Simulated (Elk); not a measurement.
## How all numerical settings together moves the magnetism of CrPdO2

One start of CrPdO2 is run at each rung of all numerical settings together.

Program: Elk 11.2.3 (patched build). Level of theory: PBE with U = 3.00 eV, J = 0.90 eV on Cr d (around mean field); all-electron APW+lo, Dirac cores, scalar-relativistic bands. Results are calculated unless marked as measured.

## 1. Starting point

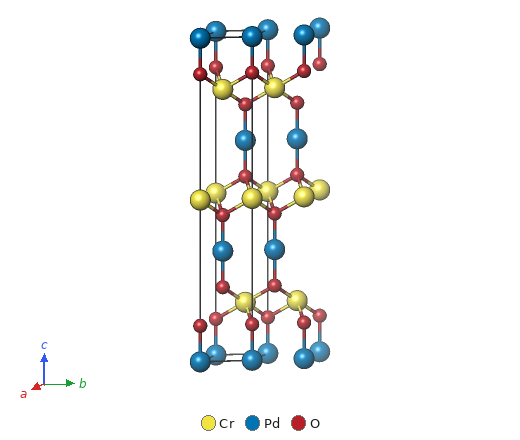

The cell as given, slightly off an axis (chromium yellow, palladium blue, oxygen red). 1×2×1 cells are drawn. This picture shows the conventional cell, with its axes. Some periodic images of atoms are drawn too.

As a file:

```cif
data_structure
_symmetry_space_group_name_H-M 'R-3m:H'
_symmetry_Int_Tables_number 166
_cell_length_a 2.9441
_cell_length_b 2.9441
_cell_length_c 18.0582
_cell_angle_alpha 90.000
_cell_angle_beta 90.000
_cell_angle_gamma 120.000
_cell_volume 135.55
loop_
_atom_site_label
_atom_site_type_symbol
_atom_site_symmetry_multiplicity
_atom_site_Wyckoff_symbol
_atom_site_fract_x
_atom_site_fract_y
_atom_site_fract_z
_atom_site_occupancy
Cr1 Cr 3 b 0.33333 0.66667 0.16667 1
Pd1 Pd 3 a 0.00000 0.00000 0.00000 1
O1 O 6 c 0.66667 0.33333 0.22201 1
```

The cell comes from a database of computed structures and need not be the stable phase.

## 2. Rung 1 (rgkmax 5, mesh 4×4×4), start ferro +

Several settings change at once from rung to rung, from a quick look to a careful run; the headings and inputs name them.

Moments are seeded by fields in the spheres (the last three columns under atoms), set against the wanted direction and reduced each loop.

elk.in reads:

```
tasks
  0

xctype
  20

rgkmax
  5.0

nempty
  4

swidth
  0.003

reducebf
  0.6

epsengy
  1e-05

maxscl
  100

lmaxi
  2

lmaxapw
  6

lmaxo
  4

gmaxvr
  10.0

spinpol
  .true.

sppath
  './'

avec
  2.78178322832 1.60606329560 11.37501297425
  -2.78178322832 1.60606329560 11.37501297425
  0.00000000000 -3.21212659139 11.37501297425

atoms
  3
  'Cr.in'
  1
  0.5000000000 0.5000000000 0.5000000000   0.000000 0.000000 -0.300000
  'Pd.in'
  1
  0.0000000000 0.0000000000 0.0000000000   0.000000 0.000000 0.000000
  'O.in'
  2
  0.8886740900 0.8886740900 0.8886740900   0.000000 0.000000 0.000000
  0.1113259100 0.1113259100 0.1113259100   0.000000 0.000000 0.000000

ngridk
  4 4 4

dft+u
  2 1
  1 2 0.110248 0.033074
```

Command:

```bash
$ OMP_NUM_THREADS=2 elk
```

Numbers of over 12 decimals in the logs are rounded to 6 here.

What it wrote:

```text
Warning(init1): few empty states an atom for a second variation :    4.000000000
 they are its basis, with spin, DFT+U, afieldc (12 by default), in Hartree-Fock and RDMFT; 30 and more for pressures
Warning(gndstate): forces or DFT+U at lmaxo under 8 : 4
  [figures from our tests cut]: type lmaxo 8 and lmaxapw 10

--- INFO.OUT ---
┌─────────────────────────┐
│ Elk code version 11.2.3 │
└─────────────────────────┘

All units are atomic (Hartree, Bohr, etc.)

┌─────────────────────────────────────────────────┐
│ Ground-state run starting from atomic densities │
└─────────────────────────────────────────────────┘

Lattice vectors :
   2.781783228       1.606063296       11.37501297
  -2.781783228       1.606063296       11.37501297
   0.000000000      -3.212126591       11.37501297

Species : 1 (Cr)
 parameters loaded from : Cr.in
 name : chromium
 nuclear charge    :   -24.00000000
 electronic charge :    24.00000000
 atomic mass :    94783.09202
 muffin-tin radius :    2.242876965
 number of radial points in muffin-tin :    993
 inner part over the whole radius :   0.9901490982E-02
 number on inner part of muffin-tin    :    698
 approximate nuclear radius :   0.6987106690E-04
 number of mesh points to nuclear radius :    330
 atomic positions (lattice), magnetic fields (Cartesian) :
  1 :   0.00000000  0.00000000  0.00000000    0.00000000  0.00000000 -0.30000000

Species : 2 (Pd)
 parameters loaded from : Pd.in
 name : palladium
 nuclear charge    :   -46.00000000
 electronic charge :    46.00000000
 atomic mass :    193991.7927
 muffin-tin radius :    2.215318780
 number of radial points in muffin-tin :    993
 inner part over the whole radius :   0.9928259364E-02
 number on inner part of muffin-tin    :    704
 approximate nuclear radius :   0.8586907259E-04
 number of mesh points to nuclear radius :    357
 atomic positions (lattice), magnetic fields (Cartesian) :
  1 :   0.50000000  0.50000000  0.50000000    0.00000000  0.00000000  0.00000000

Species : 3 (O)
 parameters loaded from : O.in
 name : oxygen
 nuclear charge    :   -8.000000000
 electronic charge :    8.000000000
 atomic mass :    29165.12205
 muffin-tin radius :    1.433275229
 number of radial points in muffin-tin :    593
 inner part over the whole radius :   0.9934608249E-02
 number on inner part of muffin-tin    :    405
 approximate nuclear radius :   0.5115538663E-04
 number of mesh points to nuclear radius :    176
 atomic positions (lattice), magnetic fields (Cartesian) :
  1 :   0.38867409  0.38867409  0.38867409    0.00000000  0.00000000  0.00000000
  2 :  -0.38867409 -0.38867409 -0.38867409    0.00000000  0.00000000  0.00000000

Total number of atoms per unit cell :    4
Total muffin-tin volume :    117.4681634
 ratio of muffin-tin to unit cell volume :   0.3852397445

Spin treatment :
 spin-polarised
 global magnetic field (Cartesian) :    0.000000000       0.000000000       0.000000000
 collinear magnetisation in z-direction

Number of Bravais lattice symmetries :   12
Number of crystal symmetries         :   12
Crystal has inversion symmetry
Real symmetric eigensolver will be used

k-point grid :      4     4     4
k-point offset :    0.000000000       0.000000000       0.000000000
k-point set is reduced with full crystal symmetry group
Total number of k-points :       13

Muffin-tin radius times maximum |G+k| :    5.000000000
 using average radius
Maximum |G+k| for APW functions       :    2.730470032
Maximum (1/2)|G+k|²                   :    3.727733299
Maximum |G| for potential and density :    10.00000000
Constant for pseudocharge density :    6
 order of it for each species :   11  11  10
 order of it for pair densities of each species (exact exchange by exxq0 0: 11) :    6   5   3
Radial integration step length :    1

G-vector grid sizes :     40    40    40
Number of G-vectors :     5167

Maximum angular momentum used for
 APW functions            :    6
 outer part of muffin-tin :    4
 inner part of muffin-tin :    2

Number of empty states         :     16
Total number of valence states :     78
Total number of core states    :     42

Third-order local-orbitals added for an l without core states : T
Total number of local-orbitals :     57

Exchange-correlation functional :     20     0     0
 Perdew-Burke-Ernzerhof, Phys. Rev. Lett. 77, 3865 (1996)
 gradient requirement :    1
 generalised gradient approximation (GGA)

DFT+U calculation
 around mean field (AMF)
 see Phys. Rev. B 49, 14211 (1994)
 species : 1 (Cr), l = 2, U =   0.11024800, J =   0.03307400

Smearing type :    3
 Fermi-Dirac
Smearing width :   0.3000000000E-02
Effective electronic temperature (K) :    947.3250744

Mixing type :    3
 Broyden mixing, J. Phys. A: Math. Gen. 17, L317 (1984)

Kohn-Sham potential initialised from atomic data

┌──────────────────────────────┐
│ Self-consistent loop started │
└──────────────────────────────┘

┌─────────────────┐
│ Loop number : 1 │
└─────────────────┘

Energies :
 Fermi                       :     0.254516
 sum of occupied eigenvalues :     -3706.8926721289
 electron kinetic            :      6467.5127378914
 core electron kinetic       :      6178.3044365694
 Coulomb                     :     -12506.304052671
 Coulomb potential           :     -9943.4089960147
 nuclear-nuclear             :     -786.96912059640
 electron-nuclear            :     -13518.442973757
 Hartree                     :      1799.1080416822
 Madelung                    :     -7534.5995546639
 xc potential                :     -230.90432840630
 xc effective B-field        :    -0.95105836217054E-01
 external B-field            :      0.000000
 exchange                    :     -204.91157556424
 correlation                 :     -4.079425
 DFT+U                       :     0.21355437110747E-01
 electron entropic           :    -0.25733355556055E-02
 total energy                :     -6247.7635333491
 (external B-field energy excluded from total)

Density of states at Fermi energy :    88.65061296
 (states/Hartree/unit cell)

Estimated indirect band gap :   0.1194552622E-02
 from k-point 13 to k-point 13
Estimated direct band gap   :   0.1194552622E-02
 at k-point 13

Charges :
 core                        :    42.00000000
 valence                     :    44.00000000
 interstitial                :    7.317174993
 muffin-tins (core leakage)
  species : 1 (Cr)
   atom 1                    :    22.59817843     ( -0.2194971742E-06)
  species : 2 (Pd)
   atom 1                    :    42.11596083     ( -0.4906026447E-06)
  species : 3 (O)
   atom 1                    :    6.984342870     (  0.5657109294E-06)
   atom 2                    :    6.984342870     (  0.5657109294E-06)
 total in muffin-tins        :    78.68282501
 total calculated charge     :    85.98564624
 total charge                :    86.00000000
 error                       :   0.1435375727E-01

Moments :
 interstitial                :   0.1691280890
 muffin-tins
  species : 1 (Cr)
   atom 1                    :    2.089471249
  species : 2 (Pd)
   atom 1                    :  -0.3239479738E-01
  species : 3 (O)
   atom 1                    :   0.6119711802E-02
   atom 2                    :   0.6119711802E-02
 total in muffin-tins        :    2.069315875
 total moment                :    2.238443964

[... earlier loops left out ...]

┌──────────────────┐
│ Loop number : 26 │
└──────────────────┘

Energies :
 Fermi                       :     0.261403
 sum of occupied eigenvalues :     -3706.7572803322
 electron kinetic            :      6483.7695522822
 core electron kinetic       :      6177.2949930086
 Coulomb                     :     -12521.969941951
 Coulomb potential           :     -9917.2139188531
 nuclear-nuclear             :     -786.96912059640
 electron-nuclear            :     -13576.496579908
 Hartree                     :      1841.4957585530
 Madelung                    :     -7563.3629825247
 xc potential                :     -273.22474431065
 xc effective B-field        :    -0.88169430088850E-01
 external B-field            :      0.000000
 exchange                    :     -205.89456994432
 correlation                 :     -4.094044
 DFT+U                       :     0.64059906613463E-01
 electron entropic           :    -0.89931406042301E-03
 total energy                :     -6248.1258431062
 (external B-field energy excluded from total)

Density of states at Fermi energy :    31.03334854
 (states/Hartree/unit cell)

Estimated indirect band gap :   0.2305597202E-01
 from k-point 3 to k-point 5
Estimated direct band gap   :   0.2463733199E-01
 at k-point 7

Charges :
 core                        :    42.00000000
 valence                     :    44.00000000
 interstitial                :    6.641991867
 muffin-tins (core leakage)
  species : 1 (Cr)
   atom 1                    :    22.50190952     ( -0.2195047575E-06)
  species : 2 (Pd)
   atom 1                    :    43.86841997     ( -0.4995335701E-06)
  species : 3 (O)
   atom 1                    :    6.493839324     (  0.5745639056E-06)
   atom 2                    :    6.493839324     (  0.5745639056E-06)
 total in muffin-tins        :    79.35800813
 total calculated charge     :    85.98811829
 total charge                :    86.00000000
 error                       :   0.1188171331E-01

Moments :
 interstitial                :  -0.6778004610E-01
 muffin-tins
  species : 1 (Cr)
   atom 1                    :  -0.8139100472
  species : 2 (Pd)
   atom 1                    :   0.4040087292E-01
  species : 3 (O)
   atom 1                    :  -0.3373260238E-01
   atom 2                    :  -0.3373260238E-01
 total in muffin-tins        :  -0.8409743791
 total moment                :  -0.9087544252

┌──────────────────────────────┐
│ Self-consistent loop stopped │
└──────────────────────────────┘

Warning : forces or DFT+U at lmaxo under 8 : 4

Wrote STATE.OUT
```

It took 42 s on 2 threads of Arm Neoverse V2, shared host; peak memory 0.12 GiB.

Spin moment in the muffin-tin sphere by atom:

```csv
atom,spin moment in the muffin-tin sphere (μB)
Cr1,-0.814
Pd2,0.040
O3,-0.034
O4,-0.034
```

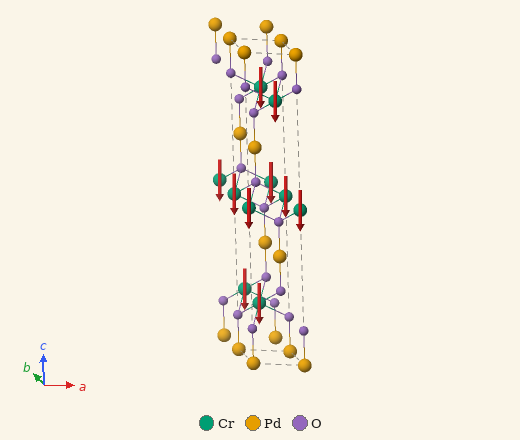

Spin moment in the muffin-tin sphere as arrows, the longest 0.814 μB. Up and down stand for the sign. Arrows give size and sign along the axis of quantisation, drawn up and down the page. 1×2×1 conventional cells are drawn. Some periodic images of atoms are drawn too.

This step gave:

```yaml
magnetization: -0.9088 μB
final_state: ferromagnetic
```

The seeded moments ended reversed as a whole, which leaves the pattern as it was.

After 26 cycles the largest moment stands at 0.814 μB.

## 3. Rung 2 (rgkmax 6, mesh 6×6×6), start ferro +

elk.in, as its differences from that of step 2:

```diff
@@ -7,6 +7,6 @@
 rgkmax
-  5.0
+  6.0
 
 nempty
-  4
+  6
 
@@ -31,6 +31,6 @@
 lmaxo
-  4
+  6
 
 gmaxvr
-  10.0
+  12.0
 
@@ -61,3 +61,3 @@
 ngridk
-  4 4 4
+  6 6 6
```

Command:

```bash
$ OMP_NUM_THREADS=2 elk
```

What it wrote:

```text
Warning(init1): few empty states an atom for a second variation :    6.000000000
 they are its basis, with spin, DFT+U, afieldc (12 by default), in Hartree-Fock and RDMFT; 30 and more for pressures
Warning(gndstate): forces or DFT+U at lmaxo under 8 : 6
  [figures from our tests cut]: type lmaxo 8 and lmaxapw 10

--- INFO.OUT ---
┌─────────────────────────┐
│ Elk code version 11.2.3 │
└─────────────────────────┘

All units are atomic (Hartree, Bohr, etc.)

┌─────────────────────────────────────────────────┐
│ Ground-state run starting from atomic densities │
└─────────────────────────────────────────────────┘

Lattice vectors :
   2.781783228       1.606063296       11.37501297
  -2.781783228       1.606063296       11.37501297
   0.000000000      -3.212126591       11.37501297

Species : 1 (Cr)
 muffin-tin radius :    2.242876965
 atomic positions (lattice), magnetic fields (Cartesian) :
  1 :   0.00000000  0.00000000  0.00000000    0.00000000  0.00000000 -0.30000000

Species : 2 (Pd)
 muffin-tin radius :    2.215318780
 atomic positions (lattice), magnetic fields (Cartesian) :
  1 :   0.50000000  0.50000000  0.50000000    0.00000000  0.00000000  0.00000000

Species : 3 (O)
 muffin-tin radius :    1.433275229
 atomic positions (lattice), magnetic fields (Cartesian) :
  1 :   0.38867409  0.38867409  0.38867409    0.00000000  0.00000000  0.00000000
  2 :  -0.38867409 -0.38867409 -0.38867409    0.00000000  0.00000000  0.00000000

Total number of atoms per unit cell :    4
Total muffin-tin volume :    117.4681634
 ratio of muffin-tin to unit cell volume :   0.3852397445

Spin treatment :
 spin-polarised
 global magnetic field (Cartesian) :    0.000000000       0.000000000       0.000000000
 collinear magnetisation in z-direction

[...]
electron-nuclear            :     -13577.269633586
 Hartree                     :      1842.1860780855
 Madelung                    :     -7564.7508145791
 xc potential                :     -273.29425296451
 xc effective B-field        :    -0.166418
 external B-field            :      0.000000
 exchange                    :     -206.03284245222
 correlation                 :     -4.081172
 DFT+U                       :     0.34331235893025E-01
 electron entropic           :    -0.58322449854433E-03
 total energy                :     -6248.4424381009
 (external B-field energy excluded from total)

Density of states at Fermi energy :    16.07680764
 (states/Hartree/unit cell)

Estimated indirect band gap :   0.2265165939E-01
 from k-point 4 to k-point 22
Estimated direct band gap   :   0.2375505780E-01
 at k-point 13

Charges :
 core                        :    42.00000000
 valence                     :    44.00000000
 interstitial                :    6.352529691
 muffin-tins (core leakage)
  species : 1 (Cr)
   atom 1                    :    22.51163842     ( -0.2195048694E-06)
  species : 2 (Pd)
   atom 1                    :    43.93109970     ( -0.4994844112E-06)
  species : 3 (O)
   atom 1                    :    6.602366098     (  0.5802386978E-06)
   atom 2                    :    6.602366098     (  0.5802386978E-06)
 total in muffin-tins        :    79.64747031
 total calculated charge     :    85.99725111
 total charge                :    86.00000000
 error                       :   0.2748891811E-02

Moments :
 interstitial                :   0.2078561698
 muffin-tins
  species : 1 (Cr)
   atom 1                    :    2.557891549
  species : 2 (Pd)
   atom 1                    :   0.8998523175E-01
  species : 3 (O)
   atom 1                    :   0.6713060520E-01
   atom 2                    :   0.6713060520E-01
 total in muffin-tins        :    2.782137991
 total moment                :    2.989994161

┌──────────────────────────────┐
│ Self-consistent loop stopped │
└──────────────────────────────┘

Warning : forces or DFT+U at lmaxo under 8 : 6

Wrote STATE.OUT
```

Wall time 2.5 min (2 threads); peak memory 0.22 GiB.

(Part 1 of 2 ends here.)

[Logs and program files are shortened in this print: banners, set-up blocks, solver, clock and traceback lines can be left out without a mark of their own.]

[Logs are printed without paths, hosts, clocks, repeated set-up lines and the standing remarks that a program may print on its own settings, such as how far it seeks lower states.]

[Hosts, paths, dates, database ids (printed as entryN), source tags and the programs' standing remarks are cut or masked in the printed files.]

[Where a cell is said to come from a database of computed structures, the database is the Materials Project.]
